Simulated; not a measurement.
# Electron bands of CdBr₂

CdBr₂ (space group R3̄m, No. 166), with a = 3.913 Å and c = 18.347 Å. The bands below were taken from an LDA calculation by the program (a plane-wave cutoff of 420 eV and 9 × 9 × 9 k-points). Dots are the computed points. Zero is the top of the valence band.

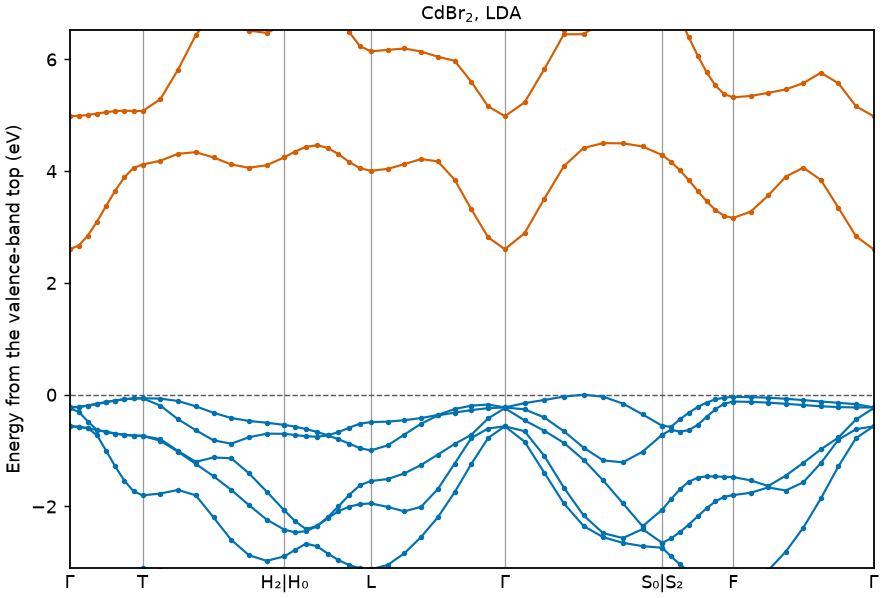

## Read from the plot

1. Where on the path does the valence band peak?
2. Where does the lowest empty state lie?
3. Is the gap on this path direct, and how large is it?

## Answers

1. Between Γ and S₀ (about 50 % of the way from Γ).
2. At Γ.
3. Indirect, 2.60 eV; the smallest vertical gap is 2.83 eV.

LDA as a rule gives too small a gap, so the measured one is probably larger. The run leaves out spin–orbit coupling, which splits some of these bands by up to a few tenths of an eV.

Measured cost: 12 s on 4 threads of Arm Neoverse V1, shared host (SCF, dense-mesh levels and bands, from a saved state, LDA, CdBr2, 3 atoms, k-mesh 9×9×9, cutoff 420 eV, dense mesh 18×18×18). The earlier runs whose files it reads are not counted.
